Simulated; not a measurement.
**CH3Al (singlet): inputs that go wrong at distance Al1–H3 = 1.397 Å**

2 inputs are run for CH3Al (singlet) as typed; the log has to tell whether the result can be used and what must change.

Program: an electronic-structure code, Gaussian basis. Level of theory: the settings change from run to run. These are calculated values, not measurements.

## Step 1: The system

The geometry derives from a PBE0/def2-TZVP stationary point (not a proven minimum). One bond is set to the value named and the two fragments are kept rigid.

5 atoms, charge 0, spin multiplicity 1.

Atoms are counted from 1 here; the program's logs count them from 0.

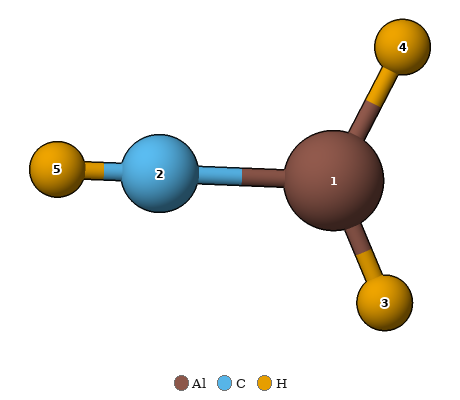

The geometry (aluminium brown, carbon blue, hydrogen amber); atoms are numbered from 1 in the order of the file.

## Step 2: Input 1

Input file in.yaml:

```yaml
crystal:
  periodic: [false, false, false]
  atoms:
    - {symbol: Al, position_ang: [0.000000, 0.004033, 0.567283]}
    - {symbol: C, position_ang: [0.000000, 0.004033, -1.277764]}
    - {symbol: H, position_ang: [0.000000, 1.268402, 1.161404]}
    - {symbol: H, position_ang: [0.000000, -1.428443, 1.240397]}
    - {symbol: H, position_ang: [0.000000, 0.004033, -2.361453]}
basis:
  gaussian: {orbitals: STO-3G}
magnetization: {spin_polarized: false}
hamiltonian: {xc: {name: r2SCAN}}
correlation: {method: dmrg, electrons: valence}
output: {forces: true}
```

Started as:

```sh
$ dft run in.yaml --threads 1 --pin off --events-out ev --progress --plain --max-ram 2393MiB
```

Standard output:

```text
Error: YAML parse error: error: line 13 column 23: unknown variant `dmrg`, expected one of mp2, rpa, ccsd, ccsd_t, bccd, bccd_t, ccsdt, ccsdt_q, ccsdt_q_b, ccsdtq, fci, sc_nevpt2, fic_nevpt4_sd, fic_mrcisd_q, fic_mrcisd_q_relaxed
  --> <input>:13:23
   |
11 | magnetization: {spin_polarized: false}
12 | hamiltonian: {xc: {name: r2SCAN}}
13 | correlation: {method: dmrg, electrons: valence}
   |                       ^ unknown variant `dmrg`, expected one of mp2, rpa, ccsd, ccsd_t, bccd, bccd_t, ccsdt, ccsdt_q, ccsdt_q_b, ccsdtq, fci, sc_nevpt2, fic_nevpt4_sd, fic_mrcisd_q, fic_mrcisd_q_relaxed
14 | output: {forces: true}
   |
```

It took 0.03 s on 1 thread of Arm Neoverse V1, shared host.

What is wrong: The run was refused. The method's name isn't one that the program knows. To mend it, name one from the list in the message.

## Step 3: Input 2

Input file in.yaml:

```yaml
crystal:
  periodic: [false, false, false]
  atoms:
    - {symbol: Al, position_ang: [0.000000, 0.002134, 0.300206]}
    - {symbol: C, position_ang: [0.000000, 0.002134, -0.676193]}
    - {symbol: H, position_ang: [0.000000, 0.671238, 0.614615]}
    - {symbol: H, position_ang: [0.000000, -0.755932, 0.656418]}
    - {symbol: H, position_ang: [0.000000, 0.002134, -1.249681]}
basis:
  gaussian: {orbitals: cc-pVDZ}
magnetization: {spin_polarized: true, initial_magnetization: 0}
correlation: {method: bccd_t, electrons: valence}
accuracy: high
```

Same command.

Standard output, shortened:

```text
Functional definition: HF
  name "HF"
  cite "Fock, Z. Phys. 61, 126 (1930) doi:10.1007/BF01340294"
  parent pbe
[...]
985 factors; integrals over basis functions are off by at most 3.6e-9 eV
[...]
mean field -7570.94211093 eV, -278.2269908078 hartree, gradient 3.7e-8 eV, S^2 1.006392; 9 other end points of the search recorded, 0 dependent functions left out
determinant -7570.94211093 eV, -278.2269908078 hartree, with singles and doubles -7576.65797199 eV, -278.4370448274 hartree
determinant -7569.70255894 eV, -278.1814381122 hartree, with singles and doubles -7576.19045619 eV, -278.4198639387 hartree
determinant -7567.56717341 eV, -278.1029641415 hartree, with singles and doubles -7573.38051011 eV, -278.3166003249 hartree
determinant -7570.94211093 eV, -278.2269908078 hartree, with singles and doubles -7576.67468428 eV, -278.4376589928 hartree
determinant -7569.70255894 eV, -278.1814381122 hartree, with singles and doubles -7576.22753019 eV, -278.4212263829 hartree
6 core orbitals not correlated: weight in the atoms' cores, before any rotation towards them, 0.996 or more for the frozen orbitals, at most 0.001 for the correlated occupied ones
reference -7570.94211093 eV, -278.2269908078 hartree; 5, 5 occupied and 36, 36 virtual orbitals, 985 factors
second order -4.66621714 eV of doubles, -0.00000000 eV of singles
cycle   1  -5.71834475 eV  change    1.4e-2 eV  update   6.6e-3
[...]
cycle  36  -5.71792896 eV  change   5.6e-10 eV  update  6.0e-10
perturbative correction -0.18786198 eV, -0.0069038005 hartree
WARN: the results are in doubt because among natural orbitals full CI differs from the method by +0.499 eV
Total energy: -7576.84790187 eV, -278.4440246217 hartree
In doubt: among natural orbitals full CI differs from the method by +0.499 eV
```

Wall time 20 s (1 thread of Arm Neoverse V1, shared host).

What is wrong: The run converged, which proves nothing about the input. The coordinates are scaled by the bohr-ångström factor. The shortest distance is 0.57 Å, against 1.08 Å in the geometry of step 1. Its energy belongs to another geometry. To mend it, restore the coordinates in ångström.

## Step 4: Summary

```csv
input,level,ended,cause,time
1,'dmrg'/STO-3G,refused,the method's name isn't one that the program knows,0.03 s
2,BCCD(T) on UHF/cc-pVDZ,converged,the coordinates are scaled by the bohr-ångström factor,20 s
```

1 refused, 1 converged. The input that converges on a wrong geometry or spin is the dangerous one: no error points at it, so geometry and ⟨S²⟩ have to be checked.
